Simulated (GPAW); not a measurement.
## P K-edge XANES of GaP (R-3m)

Aim: the dependence of the P K near-edge features of GaP (R-3m) on volume.

Program: GPAW 26.7.0. Level of theory: X-ray absorption from dipole matrix elements to empty bands, plane-wave PAW LDA. Results are calculated unless marked as measured.

### Step 1. The starting structure

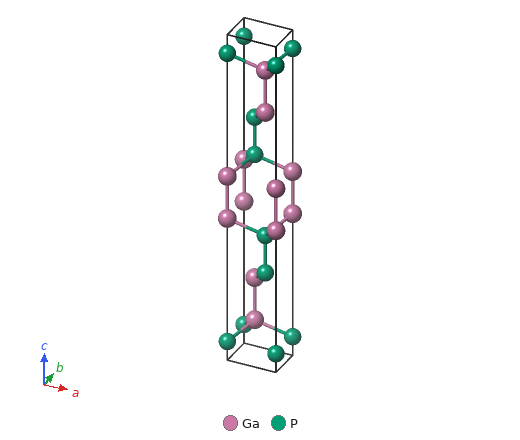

The cell as given, slightly off an axis (gallium pink, phosphorus teal). This picture shows the conventional cell, with its axes. Bonds to atoms that aren't drawn are left out. Some periodic images of atoms are drawn too.

As a file:

```cif
data_structure
_symmetry_space_group_name_H-M 'R-3m:H'
_symmetry_Int_Tables_number 166
_cell_length_a 3.8860
_cell_length_b 3.8860
_cell_length_c 19.2924
_cell_angle_alpha 90.000
_cell_angle_beta 90.000
_cell_angle_gamma 120.000
_cell_volume 252.31
loop_
_atom_site_label
_atom_site_type_symbol
_atom_site_symmetry_multiplicity
_atom_site_Wyckoff_symbol
_atom_site_fract_x
_atom_site_fract_y
_atom_site_fract_z
_atom_site_occupancy
Ga1 Ga 6 c 0.33333 0.66667 0.23129 1
P1 P 6 c 0.66667 0.33333 0.27594 1
```

### Step 2. Ground state of the crystal

The ground state comes first: it tells whether the system has a gap, which decides how the excited electron is treated.

scf.py

```python
import numpy as np
from ase import Atoms
from ase.parallel import parprint, paropen
from gpaw import GPAW, PW, FermiDirac, Mixer, MixerDif, setup_paths
from gpaw.test import gen
setup_paths.insert(0, '.')
gen('P', name='nch1s', xcname='LDA', corehole=(1, 0, 0), write_xml=True)
from gpaw.mpi import world
world.barrier()

atoms = Atoms('Ga2P2',
    cell=[[1.94301518, 1.12180033, 6.4308101],
     [-1.94301518, 1.12180033, 6.4308101],
     [0, -2.24360067, 6.4308101]],
    scaled_positions=[[0.564628, 0.564628, 0.564628],
     [0.435372, 0.435372, 0.435372],
     [0.942611, 0.942611, 0.942611],
     [0.057389, 0.057389, 0.057389]],
    pbc=True)
atoms.calc = calc = GPAW(legacy_gpaw=True, mode=PW(430, force_complex_dtype=True), xc='LDA', setups={2: 'nch1s'},
    kpts={'size': (8, 8, 8), 'gamma': True}, occupations=FermiDirac(0.05),
    charge=0, mixer=Mixer(0.1, 5, 50), maxiter=150,
    convergence={'density': 0.0001, 'eigenstates': 1e-6}, txt='scf.txt')
energy = atoms.get_potential_energy() + calc.get_reference_energy()
ef = calc.get_fermi_level()
out = dict(energy=energy, fermi=ef, forces=atoms.get_forces().tolist())
parprint(f'all-electron energy {energy:.4f} eV, Fermi level {ef:.4f} eV')
ev = np.array([[calc.get_eigenvalues(k, s) for k in range(len(calc.get_ibz_k_points()))] for s in range(calc.get_number_of_spins())])
out['homo'], out['lumo'], out['counts'] = ev[ev < ef].max(), ev[ev > ef].min(), sorted(set((ev < ef).sum((0, 2)).tolist()))
out['filled'] = (ev[:, 0] < ef).sum(1).tolist()
import json
with paropen('out.json', 'w') as f:
    json.dump(out, f)
```

Run with:

```bash
OMP_NUM_THREADS=1 mpirun -n 4 gpaw python scf.py
```

Numbers of over 12 decimals in the logs are rounded to 6 here.

Output:

```text
Input parameters:
  convergence: {density: 0.0001,
                eigenstates: 1e-06}
  kpts: {gamma: True,
         size: (8, 8, 8)}
  maxiter: 150
  mixer: {backend: pulay,
          beta: 0.1,
          method: separate,
          nmaxold: 5,
          weight: 50}
  mode: {ecut: 430.0,
         force_complex_dtype: True,
         name: pw}
  occupations: {fixmagmom: False,
                name: fermi-dirac,
                width: 0.05}
  setups: {2: nch1s}

Initialize ...

[... PAW data sets ...]

Reference energy: -124161.323824  # eV

Spin-paired calculation

[... convergence settings ...]
Symmetries present (total): 2
  [... symmetry matrices ...]

512 k-points: 8 x 8 x 8 Monkhorst-Pack grid + [1/16,1/16,1/16]
150 k-points in the irreducible part of the Brillouin zone
       k-points in crystal coordinates                weights
   0:     0.00000000    0.00000000    0.00000000          1/512
   1:     0.00000000    0.00000000    0.12500000          2/512
   2:     0.00000000    0.00000000    0.25000000          2/512
   3:     0.00000000    0.00000000    0.37500000          2/512
   4:     0.00000000    0.00000000    0.50000000          1/512
   5:     0.12500000   -0.12500000    0.00000000          2/512
   6:     0.12500000   -0.12500000    0.12500000          4/512
   7:     0.12500000   -0.12500000    0.25000000          4/512
   8:     0.12500000   -0.12500000    0.37500000          4/512
   9:     0.12500000   -0.12500000    0.50000000          2/512
          ...
 149:     0.50000000    0.50000000    0.50000000          1/512

Wave functions: Plane wave expansion
  Cutoff energy: 430.000 eV
  Number of coefficients (min, max): 1687, 1727
  Pulay-stress correction: 0.000000 eV/Ang^3 (de/decut=0.000000)
  Using FFTW library
  Wavefunction extrapolation:
    Improved wavefunction reuse through dual PAW basis

Occupation numbers: Fermi-Dirac:
  width: 0.0500  # eV

Eigensolver
   Davidson(niter=2)

Densities:
  Coarse grid: 35*35*35 grid
  Fine grid: 70*70*70 grid
  Total Charge: 0.000000

Density mixing:
  Method: separate
  Backend: pulay
  Linear mixing parameter: 0.1
  old densities: 5
  Width of damping distribution: 1.1
  Damping of long wavelength oscillations: 50

[... Hamiltonian set-up ...]
Number of atoms: 4
Number of atomic orbitals: 16
Number of bands in calculation: 14
Number of valence electrons: 16
Bands to converge: occupied

... initialized

Initializing position-dependent things.

Density initialized from atomic densities
Creating initial wave functions:
  14 bands from LCAO basis set

       P

       Ga

       Ga

       P

Atomic positions and initial magnetic moments

Positions:
   0 Ga     0.000000   -0.000000   10.893046    ( 0.0000,  0.0000,  0.0000)
   1 Ga    -0.000000   -0.000000    8.399384    ( 0.0000,  0.0000,  0.0000)
   2 P      0.000000   -0.000000   18.185257    ( 0.0000,  0.0000,  0.0000)
   3 P     -0.000000   -0.000000    1.107173    ( 0.0000,  0.0000,  0.0000)

Unit cell:
           periodic     x           y           z      points  spacing
  1. axis:    yes    1.943015    1.121800    6.430810    35     0.0947
  2. axis:    yes   -1.943015    1.121800    6.430810    35     0.0947
  3. axis:    yes    0.000000   -2.243601    6.430810    35     0.0947

  Lengths:   6.810952   6.810952   6.810952
  Angles:   33.150942  33.150942  33.150942

Effective grid spacing dv^(1/3) = 0.1252

iter:   1   -20.428393
iter:   2   -20.389552   -1.60  -0.86
iter:   3   -20.247520   -1.68  -0.90
iter:   4   -20.214402   -3.12  -1.48
iter:   5   -20.203740   -2.62  -1.54
iter:   6   -20.202377   -3.41  -2.01
iter:   7   -20.199453c  -4.03  -2.01
iter:   8   -20.198972c  -4.39  -2.27
iter:   9   -20.198522c  -4.49  -2.45
iter:  10   -20.198523c  -5.64  -3.54
iter:  11   -20.198522c  -6.96c -3.69
iter:  12   -20.198522c  -8.04c -3.80
iter:  13   -20.198522c  -8.07c -3.91
iter:  14   -20.198522c  -7.93c -4.00
iter:  15   -20.198522c  -8.89c -5.00c

Converged after 15 iterations.

Dipole moment: (0.000000, -0.000000, -0.000000) |e|*Ang

Energy contributions relative to reference atoms: (reference = -124161.323824)

Kinetic:        +37.642642
Potential:      -33.328073
External:        +0.000000
XC:             -24.525299
Entropy (-ST):   -0.000009
Local:           +0.012212
SIC:             +0.000000
--------------------------
Free energy:    -20.198527
Extrapolated:   -20.198522

Showing only first 2 kpts
 Kpt  Band  Eigenvalues  Occupancy
  0     6      4.66200    1.99878
  0     7      4.66200    1.99878
  0     8      5.65501    0.00001
  0     9      6.03520    0.00000

  1     6      4.12435    2.00000
  1     7      4.28212    2.00000
  1     8      6.54798    0.00000
  1     9      6.79062    0.00000

Fermi level: 5.03222

Gap: 0.724 eV
Transition (v -> c):
  (s=0, k=0, n=7, [0.00, 0.00, 0.00]) -> (s=0, k=145, n=8, [0.50, 0.50, 0.00])
Direct/indirect transitions are different
Direct gap: 0.992 eV
Transition at: (s=0, k=22, n=7, [0.12, 0.12, 0.12])

Forces in eV/Ang:
  0 Ga    0.00000   -0.00000   -0.14075
  1 Ga    0.00000    0.00000    0.14075
  2 P     0.00000    0.00002   -0.01492
  3 P     0.00000   -0.00002    0.01492
Scalar-relativistic atomic LDA calculation for P (Phosphorus, Z=15)
Core hole in 1s state (1s occupation: 2.0)
450 radial gridpoints.
|------------------------------------------------|
|------------------------------------------------|
[... the atom generator's iteration count ...]

Energy contributions:
-------------------------
Kinetic:     +341.479749
XC:           -21.839194
Potential:   -660.402537
-------------------------
Total:       -340.761981

state      eigenvalue         ekin         rmax
-----------------------------------------------
1s^2.0 :   -76.281580   106.327718        0.068
2s^2.0 :    -6.362337    15.621703        0.420
2p^6.0 :    -4.575935    14.804944        0.354
3s^2.0 :    -0.515028     2.181743        1.565
3p^3.0 :    -0.205646     1.462587        1.827
-----------------------------------------------
(units: Bohr and Hartree)

Generating PAW setup
Kinetic energy of the core from tauc = 333.550059
Cutoffs:
rc(s)=1.800
rc(p)=1.800
rc(d)=1.800
rc(vbar)=1.620
rc(comp)=1.800
rc(nct)=1.800

Kinetic energy of the core states: 332.728503
Charge: 0.0
Core electrons: 10.0
Valence electrons: 5.0
Pseudo-core charge: 0.181656
Shape function alpha=3.086
Pseudo-electron charge 5.454854
state    eigenvalue         norm
--------------------------------
3s(2) :    -0.515028     1.126397
*s    :     0.484972
3p(3) :    -0.205646     1.006802
*p    :     0.794354
*d    :     0.000000
--------------------------------

Diagonalizing with gridspacing h=0.050

state   all-electron     PAW
-------------------------------
3s:      -0.515028    -0.515337
3p:      -0.205646    -0.205904
*d:                    0.038554
*f:                    0.072541
-------------------------------
all-electron energy -124181.5223 eV, Fermi level 5.0322 eV
```

Wall time 27 s (4 MPI ranks of Intel Xeon 6975P-C (Granite Rapids), shared host); peak memory 0.24 GiB; 1.8 min of CPU time.

The mesh shows a gap of 0.72 eV, so the hole is first treated in a charged cell, without the excited electron.

### Step 3. Reference energy of the supercell

The photon energy needs a difference of total energies, so the cell and mesh of the coming hole run are first run without a hole.

scf.py, as its differences from that of step 2:

```diff
@@ -10,13 +10,21 @@
 
-atoms = Atoms('Ga2P2',
-    cell=[[1.94301518, 1.12180033, 6.4308101],
-     [-1.94301518, 1.12180033, 6.4308101],
-     [0, -2.24360067, 6.4308101]],
-    scaled_positions=[[0.564628, 0.564628, 0.564628],
-     [0.435372, 0.435372, 0.435372],
-     [0.942611, 0.942611, 0.942611],
-     [0.057389, 0.057389, 0.057389]],
+atoms = Atoms('Ga6P6',
+    cell=[[0, 6.73080201, 0],
+     [5.82904553, 3.365401, 0],
+     [-1.94301518, -1.12180033, -6.4308101]],
+    scaled_positions=[[0, 0.435372, 0.306116],
+     [0.33333333, 0.76870533, 0.306116],
+     [0.66666667, 0.10203867, 0.306116],
+     [0, 0.564628, 0.693884],
+     [0.33333333, 0.89796133, 0.693884],
+     [0.66666667, 0.23129467, 0.693884],
+     [0, 0.057389, 0.172167],
+     [0.33333333, 0.39072233, 0.172167],
+     [0.66666667, 0.72405567, 0.172167],
+     [0, 0.942611, 0.827833],
+     [0.33333333, 0.27594433, 0.827833],
+     [0.66666667, 0.60927767, 0.827833]],
     pbc=True)
-atoms.calc = calc = GPAW(legacy_gpaw=True, mode=PW(430, force_complex_dtype=True), xc='LDA', setups={2: 'nch1s'},
-    kpts={'size': (8, 8, 8), 'gamma': True}, occupations=FermiDirac(0.05),
+atoms.calc = calc = GPAW(legacy_gpaw=True, mode=PW(430, force_complex_dtype=True), xc='LDA', setups={6: 'nch1s'},
+    kpts={'size': (3, 3, 3), 'gamma': True}, occupations=FermiDirac(0.02),
     charge=0, mixer=Mixer(0.1, 5, 50), maxiter=150,
```

Output:

```text
Input parameters:
  convergence: {density: 0.0001,
                eigenstates: 1e-06}
  kpts: {gamma: True,
         size: (3, 3, 3)}
  maxiter: 150
  mixer: {backend: pulay,
          beta: 0.1,
          method: separate,
          nmaxold: 5,
          weight: 50}
  mode: {ecut: 430.0,
         force_complex_dtype: True,
         name: pw}
  occupations: {fixmagmom: False,
                name: fermi-dirac,
[...]
3s(2) :    -0.515028     1.126397
*s    :     0.484972
3p(3) :    -0.205646     1.006802
*p    :     0.794354
*d    :     0.000000
--------------------------------

Diagonalizing with gridspacing h=0.050

state   all-electron     PAW
-------------------------------
3s:      -0.515028    -0.515337
3p:      -0.205646    -0.205904
*d:                    0.038554
*f:                    0.072541
-------------------------------
all-electron energy -372544.5112 eV, Fermi level 5.1947 eV
[key lines of the parts left out:]
Converged after 15 iterations.
Dipole moment: (0.000000, 0.000000, -0.000000) |e|*Ang
Free energy:    -60.539772
Fermi level: 5.19468
```

Run time: 12 s. Hardware: 4 MPI ranks; peak memory 0.26 GiB.

Reference energy: -372544.511 eV with the cores included.

[end of part 1 of 4]

[Banner, clock and machine lines of the logs are left out without a mark of their own.]

[Logs are printed without paths, hosts, clocks, repeated set-up lines and the standing remarks that a program may print on its own settings, such as how far it seeks lower states.]

[Hosts, paths, dates, database ids (printed as entryN), source tags and the programs' standing remarks are cut or masked in the printed files.]

[Lists of maxima count a maximum above −3 eV only where it reaches 4 % of the highest in the window and stands out from its surroundings by 2 % of it (1.5 % where it reaches 55 %); shoulders and weaker maxima are passed over, and of the rest the first, up to two pre-edge ones and the few strongest are named.]
